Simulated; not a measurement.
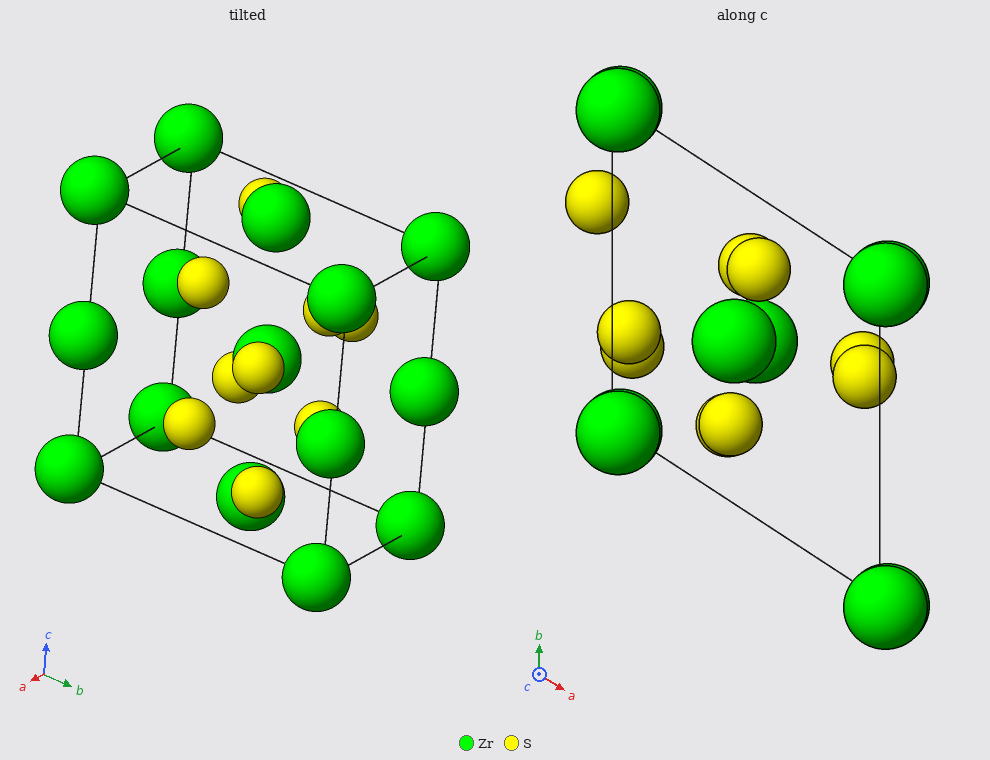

Drawn in the spheres-only manner and seen slightly off an axis and along the c axis. One simulation cell is framed, with atoms on its boundary repeated.

The run was set up as follows:
```yaml
crystal:
  lattice:
    - [-3.6152068127, -0.0476295043, 5.7620671659]
    - [-3.7675536886, 0.0579005364, -5.8566003306]
    - [3.7002752254, -6.0327760524, 0.1039762865]
  atoms:
    - { symbol: Zr, position: [0.5360726276, 0.5470207759, 0.5290186617] }
    - { symbol: Zr, position: [0.4559740155, 0.504002114, 0.0042257884] }
    - { symbol: Zr, position: [0.0296799193, -0.0050177071, 0.4915030521] }
    - { symbol: Zr, position: [0.0220115957, -0.0151073266, 0.0067133167] }
    - { symbol: S, position: [0.4319786689, 0.230732073, 0.1547471786] }
    - { symbol: S, position: [0.4427613314, 0.2387614894, 0.6653728407] }
    - { symbol: S, position: [0.9356786229, 0.6947383242, 0.18377722] }
    - { symbol: S, position: [0.9438037721, 0.6576836216, 0.6165595213] }
    - { symbol: S, position: [0.5159824415, 0.7715545564, 0.369518955] }
    - { symbol: S, position: [0.5480043381, 0.7755969322, 0.7952501349] }
    - { symbol: S, position: [0.0750261376, 0.281096964, 0.2751061761] }
    - { symbol: S, position: [0.0630265295, 0.3189381831, 0.9082071545] }
basis:
  ecutwfc: 420
kpoints:
  mp_grid: { grid: [6, 6, 6] }
hamiltonian:
  xc: pbesol
scf:
  occupations: { method: gaussian, width: 0.05 }
output:
  forces: true
  stress: true
  eigenvalues: true
```
Run as:
```sh
dft run input.yaml --threads 1 --pin off --max-ram 2560MiB --backend cpu --events-out ev --progress --plain --runs-dir out
```

Run with DFT PBEsol, scalar-relativistic, plane waves, PAW and these settings: a basis cut at 420 eV, a 6×6×6 mesh of k-points, Gaussian smearing of 0.05 eV, no spin polarisation.

**Does it come out as a metal, or with a gap?**

A semiconductor at this level, with a gap of 0.77 eV on the k-mesh (the true edges may lie between mesh points, so the gap can be somewhat smaller).

**Under what pressure is the structure?**

The computed pressure is 17.9 GPa (compressed: it would expand). The stress isn't hydrostatic: its largest component is 24.7 GPa.

Source of the structure: a structure as deposited in the Crystallography Open Database. The cell was then strained or its atoms displaced on purpose. It went into a calculation with the program.

At this level of theory the run's own cell isn't at rest (compressed, at 18 GPa and forces up to 10.7 eV/Å), so its distances can differ from those at equilibrium, the more so the softer the solid.

Timing: the PBEsol single point behind this (12 atoms in its input) took 4.3 min of wall time on one thread of Intel Xeon at 2.5 GHz (Skylake/Cascade Lake), with a peak memory of 1.3 GiB. The host was shared, and the program was a development build.
